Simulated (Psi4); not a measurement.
**doublet H2O− at 3 levels**

Wanted: a comparison of 3 runs (UB3LYP/aug-cc-pVTZ, UBHLYP/aug-cc-pVTZ, UPBE/aug-cc-pVTZ) of doublet H2O−. 

The results are computed with Psi4 1.11.

1 further run of the same task is left out (it didn't finish).

**What is known from experiment.**

The water molecule has been measured as vapour, isolated in solid neon, and enclosed singly in $\mathrm{C_{60}}$, where the cage alters its properties.

Infrared absorption of solid $\mathrm{H_2O@C_{60}}$ at 5 K puts the bending fundamental $\nu_2$ at $1569.2\ \mathrm{cm^{-1}}$ for ortho and $1571.0\ \mathrm{cm^{-1}}$ for para water, and the symmetric stretch $\nu_1$ at $3573.2$ and $3573.7\ \mathrm{cm^{-1}}$ respectively [2]. The antisymmetric stretch $\nu_3$, an average of two rovibrational lines, is $3659.6\ \mathrm{cm^{-1}}$ [2]. Combination bands lie at $5205.2$ ($\nu_2+\nu_3$), $6716.6$ ($2\nu_2+\nu_3$, 10 K) and $7065.8\ \mathrm{cm^{-1}}$ ($\nu_1+\nu_3$) [2]. The overtones $2\nu_2$, $3105.5\ \mathrm{cm^{-1}}$ at 10 K, and $2\nu_1$, $7027.0\ \mathrm{cm^{-1}}$, are estimates from para lines less their rotational energy [2]. Relative to free water, the cage lowers the bend and its overtone by 1.6% and the other frequencies by about 2.4% [2]. In solid neon at 6.5 K, a water band in the bending region appears at $1595.9\ \mathrm{cm^{-1}}$ [3]. Anharmonicity places the fundamentals of free water below its harmonic wavenumbers, by roughly $180\ \mathrm{cm^{-1}}$ for the stretches and $50\ \mathrm{cm^{-1}}$ for the bend, and the cage shift is additional.

The caged molecule also absorbs at $110\ \mathrm{cm^{-1}}$ through quantised motion of its centre of mass [2]. Fitted ground-state rotational constants, which absorb translation–rotation coupling, are $A=24.15\pm0.17$, $B=15.3\pm0.8$ and $C=8.48\pm0.07\ \mathrm{cm^{-1}}$ [2]. The dipole moment is $0.50\pm0.05$ D from infrared intensities, against $0.51\pm0.05$ D from earlier dielectric measurements [2]. Both are about a quarter of the free-molecule value, a reduction ascribed to the opposing dipole induced in the cage [2].

For $\mathrm{H_2{}^{17}O}$ vapour at 0.1–0.3 Pa, Lamb-dip spectroscopy gives $216698971.73\pm0.02$ MHz for the $1_{11}\leftarrow0_{00}$ line of the $(200)\leftarrow(000)$ overtone, with hyperfine structure removed [4]. This is a single rovibrational line, not the band origin. The $^{17}\mathrm{O}$ quadrupole coupling constants in the excited (200) state are $\chi_{aa}=-8.86\pm0.09$ and $\chi_{bb}=-1.86\pm0.14$ MHz, with $3\sigma$ uncertainties [4].

Electron impact gives an appearance energy of $12.6\pm0.5$ eV for $\mathrm{H_2O^+}$, measured on residual water from a copper carboxylate sample [5]. Emission from excited $\mathrm{H_2O^+}$ in high bending levels begins at $15.8\pm0.3$ eV, compared with an earlier $15.0\pm0.5$ eV [1]; these are not lowest ionisation energies.

Dissociation to $\mathrm{OH}(A\,^2\Sigma^+)$ has an emission threshold of $9.4\pm0.3$ eV, just above the thermochemical minimum, while an earlier measurement gave $9.0\pm0.3$ eV [1]. The two agree within their uncertainties. Balmer-$\alpha$ emission from the hydrogen fragment starts at $17.74\pm0.3$ eV, and emission from $\mathrm{OH^+}(A\,^3\Pi)$ at about $23.0\pm0.3$ eV [1]. The latter exceeds its thermochemical minimum by more than 1 eV, so it is better read as an onset of detectable emission than as a reaction energy.

Sources

[1] "Diagnostics of collisions between electrons and water molecules in near-ultraviolet and visible wavelengths" (2019, arXiv:1909.08878)
[2] "Infrared spectroscopy of endohedral water in C$_{60}$" (2021, arXiv:2102.06389)
[3] "Separate silicate and carbonaceous solids formed from mixed atomic and molecular species diffusing in neon ice" (2020, arXiv:2002.10728)
[4] "Hyperfine-Resolved Near-Infrared Spectra of H217O" (2021, doi:10.1021/acs.jpca.1c05681)
[5] "Electron interaction with copper(II) carboxylate compounds" (2018, doi:10.3762/bjnano.9.38)

The runs below aren't set against these values.

**1. The molecule**

The species is H2O− (3 atoms), meant as a doublet with charge -1. As SMILES of the parent species, `O`. Geometry: relaxed at PBE0-D4/def2-TZVP. That shape belongs to the parent species and isn't relaxed for this state.

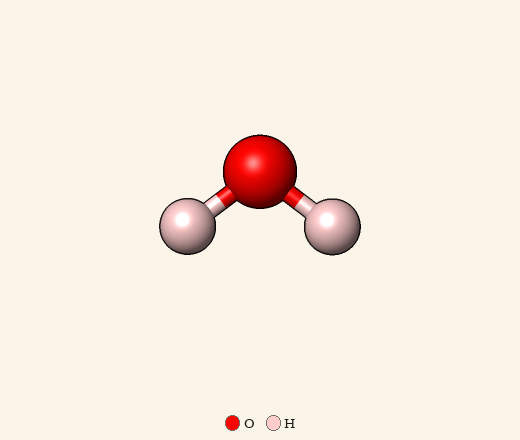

The structure, seen from a chosen angle (oxygen red, hydrogen pink).

**2. Energy and gradient at UB3LYP/aug-cc-pVTZ (run 1)**

Contents of job.dat:

```
memory 1.6 GB

molecule system {
  -1 2
  O     -0.302700     0.200200    -0.140600
  H      0.466500     0.548400     0.315300
  H     -0.163800    -0.748600    -0.174700
  symmetry c1
  no_reorient
  no_com
}

set {
  basis aug-cc-pVTZ
  reference uks
  puream true
  e_convergence 1e-09
  d_convergence 1e-08
  scf_type pk
  dft_radial_points 99
  dft_spherical_points 590
  maxiter 100
}

e, wfn = gradient("b3lyp", return_wfn=True)
oeprop(wfn, "WIBERG_LOWDIN_INDICES", "LOWDIN_CHARGES", "DIPOLE", title="B3LYP")
print_variables()
```

The run is started by

```
$ psi4 -i job.dat -o job.out -n 1
```

job.out:

```text
[...]
  Running in c1 symmetry.
[...]
  Nuclear repulsion =    9.171300754468179
[...]
  Multiplicity = 2
[...]
  Nalpha       = 6
  Nbeta        = 5
[...]
    Number of basis functions: 92
[...]
   @UKS iter   1:   -76.15161948724739   -7.25793e-02   9.15403e-03 ADIIS/DIIS
[...]
   @UKS iter  11:   -76.44974412192164   -1.04876e-11   6.49158e-09 DIIS
[...]
   @S^2 Observed:                7.500475739E-01
[...]
    Orbital Energies [Eh]
    ---------------------
    Alpha Occupied:
       1A    -18.963815     2A     -0.846386     3A     -0.365381
       4A     -0.227362     5A     -0.150805     6A      0.061053
    Alpha Virtual:
       7A      0.102887     8A      0.185748     9A      0.217093
      10A      0.225076    11A      0.233668    12A      0.277991
      13A      0.302999    14A      0.323902    15A      0.357260
      16A      0.360375    17A      0.425835    18A      0.462034
      19A      0.482970    20A      0.612353    21A      0.673158
      22A      0.721820    23A      0.740616    24A      0.745097
      25A      0.842605    26A      0.863905    27A      0.877032
[...]
  @UKS Final Energy:   -76.44974412192164
   => Energetics <=
    Nuclear Repulsion Energy =              9.1713007544681791
    One-Electron Energy =                -124.7328789581520994
    Two-Electron Energy =                  46.7312390017039121
    DFT Exchange-Correlation Energy =      -7.6194049199416245
    Empirical Dispersion Energy =           0.0000000000000000
    VV10 Nonlocal Energy =                  0.0000000000000000
    Total Energy =                        -76.4497441219216398
[...]
  -Total Gradient:
     Atom            X                  Y                   Z
    ------   -----------------  -----------------  -----------------
       1        0.011596505693    -0.007706327299     0.005382203643
       2       -0.008833265265    -0.002415039919    -0.005053179537
       3       -0.002765800108     0.010123059253    -0.000330213145
[...]
 Multipole Moments:
 ------------------------------------------------------------------------------------
     Multipole            Electronic (a.u.)      Nuclear  (a.u.)        Total (a.u.)
 ------------------------------------------------------------------------------------
 L = 1.  Multiply by 2.5417464519 to convert [e a0] to [Debye]
 Dipole X            :          3.9016948           -4.0041407           -0.1024459
 Dipole Y            :         -2.5806219            2.6482622            0.0676403
 Dipole Z            :          1.8122705           -1.8598685           -0.0475980
 Magnitude           :                                                    0.1316660
[...]
```

It took 12 s on 1 thread of Intel Xeon 6975P-C (Granite Rapids), shared host; peak memory 0.82 GiB.

**3. The energy at UBHLYP/aug-cc-pVTZ (run 2)**

Contents of input.in:

```
memory 1.6 GB

molecule molecule1 {
  -1 2
  O     -0.57202010     0.37832317    -0.26569549
  H      0.88155724     1.03632581     0.59583065
  H     -0.30953714    -1.41464898    -0.33013515
  units bohr
  symmetry c1
}

set globals {
  reference            uks
  puream               true
  e_convergence        1e-09
  d_convergence        1e-08
  scf_type             pk
  dft_radial_points    99
  dft_spherical_points 590
  maxiter              100
}

energy("bhhlyp/aug-cc-pVTZ")
```

The run is started by

```
$ psi4 -n 1 input.in input.out
```

input.out:

```text
[...]
  Running in c1 symmetry.
[...]
  Nuclear repulsion =    9.171300737834468
[...]
  Multiplicity = 2
[...]
  Nalpha       = 6
  Nbeta        = 5
[...]
    Number of basis functions: 92
[...]
   @UKS iter   1:   -76.17645792805953   -2.17752e-01   7.71307e-03 DIIS/ADIIS
[...]
   @UKS iter  11:   -76.39964142872635   -1.00613e-11   5.86724e-09 DIIS
[...]
   @S^2 Observed:                7.500558720E-01
[...]
    Orbital Energies [Eh]
    ---------------------
    Alpha Occupied:
       1A    -19.515652     2A     -0.980666     3A     -0.440550
       4A     -0.305139     5A     -0.228375     6A      0.050213
    Alpha Virtual:
       7A      0.120535     8A      0.213221     9A      0.242171
      10A      0.253560    11A      0.263930    12A      0.313312
      13A      0.336309    14A      0.357552    15A      0.391997
      16A      0.396455    17A      0.459895    18A      0.507946
      19A      0.534088    20A      0.662095    21A      0.725662
      22A      0.772292    23A      0.790454    24A      0.795612
      25A      0.895275    26A      0.917831    27A      0.937606
[...]
  @UKS Final Energy:   -76.39964142872635
   => Energetics <=
    Nuclear Repulsion Energy =              9.1713007378344678
    One-Electron Energy =                -124.7555501982436823
    Two-Electron Energy =                  44.0591207414265540
    DFT Exchange-Correlation Energy =      -4.8745127097437040
    Empirical Dispersion Energy =           0.0000000000000000
    VV10 Nonlocal Energy =                  0.0000000000000000
    Total Energy =                        -76.3996414287263548
[...]
 Multipole Moments:
 ------------------------------------------------------------------------------------
     Multipole            Electronic (a.u.)      Nuclear  (a.u.)        Total (a.u.)
 ------------------------------------------------------------------------------------
 L = 1.  Multiply by 2.5417464519 to convert [e a0] to [Debye]
 Dipole X            :         -1.4724438            0.8318109           -0.6406329
 Dipole Y            :          0.8892298           -0.5024246            0.3868052
 Dipole Z            :          0.0000000           -0.0000000            0.0000000
 Magnitude           :                                                    0.7483507
[...]
```

Run time: 9 s. Hardware: 1 thread of Intel Xeon 6975P-C (Granite Rapids), shared host; peak memory 0.82 GiB.

**4. Energy and gradient at UPBE/aug-cc-pVTZ (run 3)**

Contents of h2o.json:

```json
{
 "schema_name": "qcschema_input",
 "schema_version": 1,
 "molecule": {
  "schema_name": "qcschema_molecule",
  "schema_version": 2,
  "symbols": ["O", "H", "H"],
  "geometry": [-0.5720201, 0.37832317, -0.26569549, 0.88155724, 1.03632581, 0.59583065, -0.30953714, -1.41464898, -0.33013515],
  "molecular_charge": -1,
  "molecular_multiplicity": 2,
  "fix_symmetry": "c1",
  "fix_com": true,
  "fix_orientation": true
 },
 "driver": "gradient",
 "model": {
  "method": "pbe",
  "basis": "aug-cc-pVTZ"
 },
 "keywords": {
  "reference": "uks",
  "puream": true,
  "e_convergence": 1e-09,
  "d_convergence": 1e-08,
  "scf_type": "pk",
  "dft_radial_points": 99,
  "dft_spherical_points": 590,
  "maxiter": 100
 }
}
```

The run is started by

```
$ psi4 --qcschema h2o.json -n 1 --memory 1600MB
```

stdout:

```text
[...]
  Running in c1 symmetry.
[...]
  Nuclear repulsion =    9.171300737834470
[...]
  Multiplicity = 2
[...]
  Nalpha       = 6
  Nbeta        = 5
[...]
    Number of basis functions: 92
[...]
   @UKS iter   1:   -76.01677026818943    2.43792e-02   9.86966e-03 ADIIS/DIIS
[...]
   @UKS iter  12:   -76.36438159421533   -1.60583e-12   1.70064e-09 DIIS
[...]
   @S^2 Observed:                7.500956894E-01
[...]
    Orbital Energies [Eh]
    ---------------------
    Alpha Occupied:
       1A    -18.587735     2A     -0.759801     3A     -0.314523
       4A     -0.174583     5A     -0.097746     6A      0.068033
    Alpha Virtual:
       7A      0.089082     8A      0.169169     9A      0.202054
      10A      0.207331    11A      0.216666    12A      0.258146
      13A      0.285319    14A      0.307155    15A      0.338994
      16A      0.341699    17A      0.406182    18A      0.433417
      19A      0.450335    20A      0.583326    21A      0.639920
      22A      0.691920    23A      0.709522    24A      0.715409
      25A      0.814999    26A      0.832073    27A      0.843165
[...]
  @UKS Final Energy:   -76.36438159421533
   => Energetics <=
    Nuclear Repulsion Energy =              9.1713007378344695
    One-Electron Energy =                -124.6277122382273461
    Two-Electron Energy =                  48.4124594921325837
    DFT Exchange-Correlation Energy =      -9.3204295859550328
    Empirical Dispersion Energy =           0.0000000000000000
    VV10 Nonlocal Energy =                  0.0000000000000000
    Total Energy =                        -76.3643815942153310
[...]
 Multipole Moments:
 ------------------------------------------------------------------------------------
     Multipole            Electronic (a.u.)      Nuclear  (a.u.)        Total (a.u.)
 ------------------------------------------------------------------------------------
 L = 1.  Multiply by 2.5417464519 to convert [e a0] to [Debye]
 Dipole X            :          3.9004640           -4.0041407           -0.1036767
 Dipole Y            :         -2.5797962            2.6482622            0.0684660
 Dipole Z            :          1.8117001           -1.8598684           -0.0481683
 Magnitude           :                                                    0.1332540
[...]
  -Total Gradient:
     Atom            X                  Y                   Z
    ------   -----------------  -----------------  -----------------
       1        0.018887035104    -0.012528818669     0.008768476957
       2       -0.014684108466    -0.004544253665    -0.008461171695
       3       -0.004204419764     0.017074058878    -0.000307998911
[...]
```

The result, in JSON:

```text
{
 "driver": "gradient",
 "model": {
  "method": "pbe",
  "basis": "aug-cc-pVTZ"
 },
 "success": true,
 "return_result": [0.018887035103820254, -0.012528818669428204, 0.00876847695679707, -0.014684108466145374, -0.004544253665484804, -0.008461171695043596, -0.004204419763790313, 0.017074058878452036, -0.00030799891140928515],
 "properties": {
  "calcinfo_nbasis": 92,
  "calcinfo_nmo": 92,
  "calcinfo_nalpha": 6,
  "calcinfo_nbeta": 5,
  "calcinfo_natom": 3,
  "nuclear_repulsion_energy": 9.17130073783447,
  "return_energy": -76.36438159421533,
  "return_gradient": [0.018887035103820254, -0.012528818669428204, 0.00876847695679707, -0.014684108466145374, -0.004544253665484804, -0.008461171695043596, -0.004204419763790313, 0.017074058878452036, -0.00030799891140928515],
  "scf_one_electron_energy": -124.62771223822735,
  "scf_two_electron_energy": 48.412459492132584,
  "scf_xc_energy": -9.320429585955033,
  "scf_dipole_moment": [-0.1036766780029934, 0.06846600561184912, -0.0481683406340363],
  "scf_total_energy": -76.36438159421533,
  "scf_total_gradient": [0.018887035103820254, -0.012528818669428204, 0.00876847695679707, -0.014684108466145374, -0.004544253665484804, -0.008461171695043596, -0.004204419763790313, 0.017074058878452036, -0.00030799891140928515],
  "scf_iterations": 12
 }
}
```

Run time: 12 s. Hardware: 1 thread of Intel Xeon 6975P-C (Granite Rapids), shared host; peak memory 0.82 GiB.

**5. The series**

| run | level | task | properties | energy (Eh) | HOMO energy (eV) | LUMO energy (eV) | ⟨S²⟩ | wall time |
| --- | --- | --- | --- | --- | --- | --- | --- | --- |
| 1 | UB3LYP/aug-cc-pVTZ | gradient | (wiberg, lowdin, dipole) | -76.449744 | 1.66 | 2.76 | 0.750 | 12 s |
| 2 | UBHLYP/aug-cc-pVTZ | energy | – | -76.399641 | 1.37 | 3.24 | 0.750 | 9 s |
| 3 | UPBE/aug-cc-pVTZ | gradient | – | -76.364382 | 1.85 | 2.42 | 0.750 | 12 s |

**6. What came out**

| quantity | value |
| --- | --- |
| run 3: total energy | -76.36438 Eh |
| run 3: HOMO energy (highest over α and β) | 1.85 eV |
| run 3: LUMO energy (lowest over α and β) | 2.42 eV |
| run 3: ⟨S²⟩ | 0.750 |
| run 3: largest force on an atom | 1.250 eV/Å |

In words: Totals of different functionals can't be ranked against each other. In runs 1, 2, 3 the HOMO lies above zero, so the outermost electron may be held by the basis alone. All runs together took 33 s, the longest 12 s.
